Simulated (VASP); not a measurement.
# Which axis? Three views of NiS

Millerite (NiS), trigonal, space group R3m (No. 160); a = 9.417 Å and c = 3.093 Å. The picture shows the structure after relaxing cell and atoms with PBEsol in VASP.

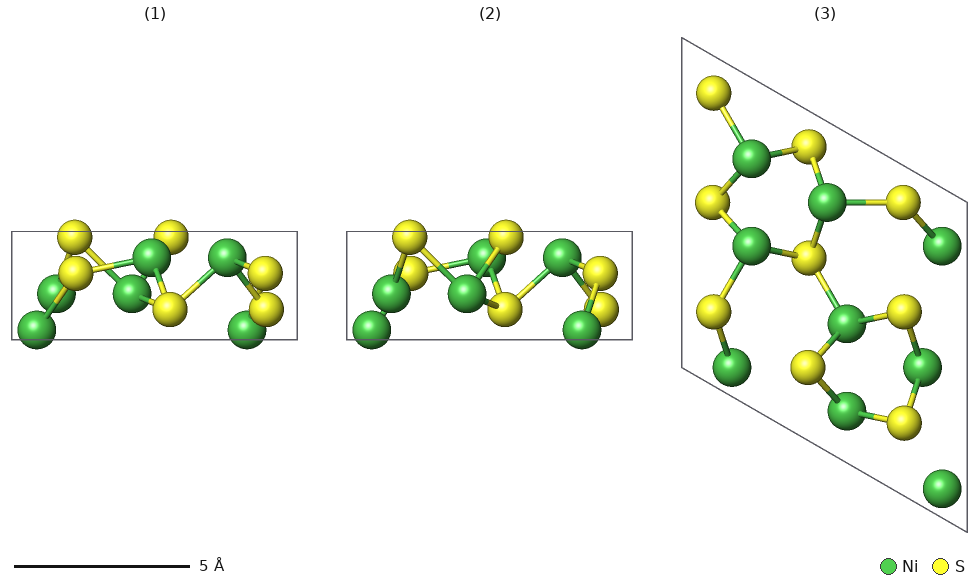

**Which panel looks down c?** Panel (3). Down c the outline of a hexagonal cell is a rhombus with angles of 60° and 120°, 9.42 Å on a side. The other two show rectangles of 8.15 by 3.09 Å, since a and b make an angle of 120° and so one of them is seen foreshortened.

Atoms that lie behind one another merge in such a view: the 18 balls drawn show at 12 places down a, 12 places down b and 18 places down c.

The relaxed cell's volume is 5.9 % smaller than the measured one.

Cost of the run (VASP, cell relaxation, PBEsol, spin-polarised, NiS, 6 atoms, k-mesh 9×9×9, cutoff 520 eV): 16 min of wall time on 2 MPI ranks of AMD EPYC 9R45 (Zen 5), shared host.
